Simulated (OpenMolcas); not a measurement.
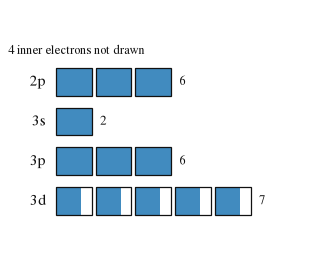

The outer shells of the leading configuration of the lowest level: a box for each of the 2l + 1 orbitals, shaded by the share of the shell that is filled, with the electron count at the right.

# Run report: Co²⁺, multiconfigurational calculation (part 1 of 2)

- system: Co²⁺, among 5 point charges of −2 e at 2.2 Å, square pyramid (C4v), axial distortion 1.15, whose field is part of the energies.
- method: state-averaged CASSCF, active space 7 electrons in the shell 3d, basis ANO-RCC-VDZP, DKH2 scalar Hamiltonian, spin-orbit coupling by RASSI with atomic mean-field integrals (OpenMolcas)

Results in brief:

| quantity | value |
| --- | --- |
| outcome | converged |
| energy of the lowest spin-free term | −1395.72747 hartree |
| energy of the lowest spin-orbit level | −1395.73092 hartree |
| largest spread among components of a term | 0.0 cm⁻¹ |
| hardware | 1 CPU thread, shared host |
| wall time | 13 s |

Notes:

Without dynamic correlation the splittings between terms come out too large, often by 20 to 50 %. Limits: point charges lack covalency, field too small at true ligand charges; small active space favours high spin, ground spin may be wrong.

Input:
```
&GATEWAY
Coord
1

Co 0.0 0.0 0.0
Basis=ANO-RCC-VDZP
Group=NoSym
NoMove
AngMom=0.0 0.0 0.0
AMFI
XField
5 Angstrom 0
2.200000 0.000000 0.000000 -2.000000
0.000000 2.200000 0.000000 -2.000000
-2.200000 0.000000 0.000000 -2.000000
0.000000 -2.200000 0.000000 -2.000000
0.000000 0.000000 2.530000 -2.000000
&SEWARD
&RASSCF
FileOrb=start.orb
Symmetry=1
Spin=4
nActEl=7 0 0
Inactive=9
Ras2=5
CIRoot=10 10 1
SDav=10
CIMx=300
Iter=120 100
PrWF=0.3
OrbListing=Nothing
MaxOrb=0
>>> COPY $Project.JobIph JOB001
&RASSCF
FileOrb=start.orb
Symmetry=1
Spin=2
nActEl=7 0 0
Inactive=9
Ras2=5
CIRoot=40 40 1
SDav=40
CIMx=300
Iter=120 100
PrWF=0.3
OrbListing=Nothing
MaxOrb=0
>>> COPY $Project.JobIph JOB002
&RASSI
NrOfJobIphs=2 10 40
1 2 3 4 5 6 7 8 9 10
1 2 3 4 5 6 7 8 9 10 11 12 13 14 15 16 17 18 19 20 21 22 23 24 25 26 27
28 29 30 31 32 33 34 35 36 37 38 39 40
IphNames
JOB001
JOB002
EJob
SpinOrbit
DIPRint=1.0
SOCoupling=1000.0
Subsets=2
Property=9
'ANGMOM' 1 'ANGMOM' 2 'ANGMOM' 3 'MLTPL  1' 1 'MLTPL  1' 2 'MLTPL  1' 3
'AMFI' 1 'AMFI' 2 'AMFI' 3
SOProperty=3
'ANGMOM' 1 'ANGMOM' 2 'ANGMOM' 3
```

The file start.orb holds starting orbitals from an earlier step. A driver script formed the levels outside the program, from RASSI's spin-orbit matrix and the active-space energies, averaged over the components of each term or state.

Output (extracts):
```
--- SEWARD ---
Basis set label: CO.ANO-RCC...5S4P2D1F.

      Electronic valence basis set:
      ------------------
      Associated Effective Charge  27.000000 au
      Associated Actual Charge     27.000000 au
      Nuclear Model: Point charge

      Shell  nPrim  nBasis  Cartesian Spherical Contaminant
         s      21       5        X
         p      15       4        X
         d      10       2                 X
         f       6       1                 X
                  Relativistic Douglas-Kroll-Hess integrals:
                    - DKH order of Hamiltonian: 2
                    - DKH order of Properties : 0
                  Atomic mean-field integrals
--- RASSCF ---
Wave function specifications:
      -----------------------------

      Number of closed shell electrons          18
      Number of electrons in active shells       7
      Max number of holes in RAS1 space          0
      Max nr of electrons in RAS3 space          0
      Number of inactive orbitals                9
      Number of active orbitals                  5
      Number of secondary orbitals              20
      Spin quantum number                      1.5
      State symmetry                             1
Orbital specifications:
      -----------------------

      Symmetry species                           1
                                                 a
      Frozen orbitals                            0
      Inactive orbitals                          9
      Active orbitals                            5
      RAS1 orbitals                              0
      RAS2 orbitals                              5
      RAS3 orbitals                              0
      Secondary orbitals                        20
      Deleted orbitals                           0
      Number of basis functions                 34
      Number of CSFs                            10
      Number of root(s) required                10
      Iter CI   SX   CI       RASSCF       Energy    max ROT     max BLB   max BLB  Level Ln srch  Step   QN
          iter iter root      energy       change     param      element    value   shift minimum  type update
 Nr of preliminary CI iterations:   1
      Total energies have been shifted. Add                -1000.00 au
        1   1    8    0  -395.61014366    0.00E+00  -8.66E-02   14  27 1  2.76E-01*  0.38   0.00    SX    NO
        2   1    8    0  -395.66501672   -5.49E-02*  3.63E-02    9  22 1  1.85E-01*  0.60   0.00    SX    NO
        3   1    8    0  -395.68213646   -1.71E-02*  2.21E-02    8  21 1 -8.13E-02*  0.47   0.00    SX    NO
        4   1    8    0  -395.68699155   -4.86E-03* -1.70E-02    9  22 1  4.80E-02*  0.54   0.00    SX    NO
        5   1    8    0  -395.68887311   -1.88E-03*  6.95E-03    7  20 1 -2.94E-02*  0.49   0.73    QN   YES
        6   1    7    0  -395.68970301   -8.30E-04*  1.26E-02   12  15 1 -8.31E-03*  0.50   1.49    QN   YES
        7   1    7    0  -395.69001256   -3.10E-04*  5.84E-03   12  15 1 -3.80E-03*  0.50   1.47    LS   YES
        8   1    7    0  -395.69004777   -3.52E-05* -2.57E-03    8  21 1  5.82E-03*  0.50   1.02    QN   YES
        9   1    7    0  -395.69008008   -3.23E-05* -1.11E-03   12  25 1 -1.66E-03*  0.50   1.43    LS   YES
       10   1    6    0  -395.69008335   -3.27E-06*  4.09E-04   11  18 1 -5.47E-04*  0.50   1.00    QN   YES
       11   1    6    0  -395.69008443   -1.09E-06*  3.80E-04   11  18 1 -2.37E-04*  0.50   1.93    LS   YES
       12   1    6    0  -395.69008476   -3.28E-07*  2.85E-04   12  16 1  1.71E-04*  0.50   1.00    QN   YES
       13   1    6    0  -395.69008485   -9.37E-08*  4.26E-04   12  16 1  1.30E-04*  0.50   2.50    LS   YES
       14   1    5    0  -395.69008494   -8.46E-08*  4.76E-04   12  16 1  6.83E-05   0.50   1.76    QN   YES
       15   1    5    0  -395.69008499   -5.08E-08*  5.40E-05   14  27 1 -3.16E-05   0.50   1.13    QN   YES
       16   1    4    0  -395.69008499   -2.81E-09   1.12E-05   12  19 1 -1.03E-05   0.50   1.29    QN   YES
      Convergence after 16 iterations
       17   1    4    0  -395.69008499   -3.90E-10   1.12E-05   12  15 1 -2.64E-06   0.50   1.29    QN   YES
      Natural orbitals and occupation numbers for root  1
      sym 1:   1.071973   1.928027   1.000000   1.928027   1.071973
      Natural orbitals and occupation numbers for root  2
      sym 1:   1.292535   1.292535   1.707465   1.707465   1.000000
      Natural orbitals and occupation numbers for root  3
      sym 1:   1.000000   1.707465   1.707465   1.292535   1.292535
::    RASSCF root number  1 Total energy:  -1395.72746660
::    RASSCF root number  2 Total energy:  -1395.72720001
::    RASSCF root number  3 Total energy:  -1395.72720001
::    RASSCF root number  4 Total energy:  -1395.72291536
::    RASSCF root number  5 Total energy:  -1395.70869185
::    RASSCF root number  6 Total energy:  -1395.70462360
::    RASSCF root number  7 Total energy:  -1395.70462360
::    RASSCF root number  8 Total energy:  -1395.64092819
::    RASSCF root number  9 Total energy:  -1395.64092819
::    RASSCF root number 10 Total energy:  -1395.59627252
--- RASSCF ---
Wave function specifications:
      -----------------------------

      Number of closed shell electrons          18
      Number of electrons in active shells       7
      Max number of holes in RAS1 space          0
      Max nr of electrons in RAS3 space          0
      Number of inactive orbitals                9
      Number of active orbitals                  5
      Number of secondary orbitals              20
      Spin quantum number                      0.5
      State symmetry                             1
Orbital specifications:
      -----------------------

      Symmetry species                           1
                                                 a
      Frozen orbitals                            0
      Inactive orbitals                          9
      Active orbitals                            5
      RAS1 orbitals                              0
      RAS2 orbitals                              5
      RAS3 orbitals                              0
      Secondary orbitals                        20
      Deleted orbitals                           0
      Number of basis functions                 34
      Number of CSFs                            40
      Number of root(s) required                40
      Iter CI   SX   CI       RASSCF       Energy    max ROT     max BLB   max BLB  Level Ln srch  Step   QN
          iter iter root      energy       change     param      element    value   shift minimum  type update
 Nr of preliminary CI iterations:   1
      Total energies have been shifted. Add                -1000.00 au
        1   1    7    0  -395.56947684    0.00E+00   5.30E-03   13  26 1 -1.54E-02*  0.49   0.00    SX    NO
        2   1    7    0  -395.56977376   -2.97E-04* -2.02E-03    7  22 1 -1.43E-02*  0.48   0.00    SX    NO
        3   1    7    0  -395.56983339   -5.96E-05* -1.50E-03    8  20 1  5.03E-03*  0.49   0.00    SX    NO
        4   1    7    0  -395.56985278   -1.94E-05* -8.93E-04    7  22 1 -4.11E-03*  0.48   0.00    SX    NO
        5   1    6    0  -395.56985996   -7.18E-06* -3.20E-04    8  20 1  2.19E-03*  0.48   0.64    QN   YES
        6   1    6    0  -395.56986404   -4.09E-06*  3.43E-04   12  15 1 -2.40E-04*  0.48   1.08    QN   YES
        7   1    5    0  -395.56986445   -4.05E-07*  5.14E-04   12  16 1 -1.46E-04*  0.48   2.50    LS   YES
        8   1    6    0  -395.56986474   -2.89E-07* -4.20E-04    7  22 1 -2.75E-04*  0.48   1.26    QN   YES
        9   1    5    0  -395.56986491   -1.71E-07* -1.93E-04   12  16 1 -8.11E-05   0.48   1.46    LS   YES
       10   1    5    0  -395.56986493   -1.89E-08* -8.58E-05   12  15 1  8.35E-05   0.48   1.00    QN   YES
       11   1    5    0  -395.56986496   -2.86E-08* -1.29E-04   12  15 1  5.30E-05   0.48   2.50    LS   YES
       12   1    5    0  -395.56986498   -2.19E-08*  1.63E-04   13  26 1 -5.22E-05   0.48   1.37    QN   YES
       13   1    5    0  -395.56986499   -1.05E-08*  5.31E-05   13  26 1 -1.86E-05   0.48   1.33    QN   YES
       14   1    4    0  -395.56986499   -1.39E-09   3.79E-06   12  25 1  6.12E-06   0.48   1.16    QN   YES
      Convergence after 14 iterations
       15   1    4    0  -395.56986499   -1.01E-10   3.79E-06   12  25 1  1.94E-06   0.48   1.16    QN   YES
      Natural orbitals and occupation numbers for root  1
      sym 1:   0.523992   1.800143   1.180379   1.800143   1.695342
      Natural orbitals and occupation numbers for root  2
      sym 1:   0.446116   1.824971   1.792813   1.129760   1.806341
      Natural orbitals and occupation numbers for root  3
      sym 1:   1.806341   0.446116   1.792813   1.824971   1.129760
::    RASSCF root number  1 Total energy:  -1395.64597708
::    RASSCF root number  2 Total energy:  -1395.64273715
::    RASSCF root number  3 Total energy:  -1395.64273715
::    RASSCF root number  4 Total energy:  -1395.64241903
::    RASSCF root number  5 Total energy:  -1395.63795631
::    RASSCF root number  6 Total energy:  -1395.63617341
::    RASSCF root number  7 Total energy:  -1395.63617341
::    RASSCF root number  8 Total energy:  -1395.63129533
::    RASSCF root number  9 Total energy:  -1395.62971894
::    RASSCF root number 10 Total energy:  -1395.62665788
::    RASSCF root number 11 Total energy:  -1395.62665788
::    RASSCF root number 12 Total energy:  -1395.61679287
::    RASSCF root number 13 Total energy:  -1395.61679287
::    RASSCF root number 14 Total energy:  -1395.61678346
::    RASSCF root number 15 Total energy:  -1395.61142642
::    RASSCF root number 16 Total energy:  -1395.60905114
::    RASSCF root number 17 Total energy:  -1395.60153816
::    RASSCF root number 18 Total energy:  -1395.60153816
::    RASSCF root number 19 Total energy:  -1395.60141541
::    RASSCF root number 20 Total energy:  -1395.59989143
::    RASSCF root number 21 Total energy:  -1395.59510074
::    RASSCF root number 22 Total energy:  -1395.58992507
::    RASSCF root number 23 Total energy:  -1395.58934930
::    RASSCF root number 24 Total energy:  -1395.58931479
::    RASSCF root number 25 Total energy:  -1395.58931479
::    RASSCF root number 26 Total energy:  -1395.58467768
::    RASSCF root number 27 Total energy:  -1395.58414368
::    RASSCF root number 28 Total energy:  -1395.58414368
::    RASSCF root number 29 Total energy:  -1395.52668498
::    RASSCF root number 30 Total energy:  -1395.52668498
```

(Continued in part 2.)
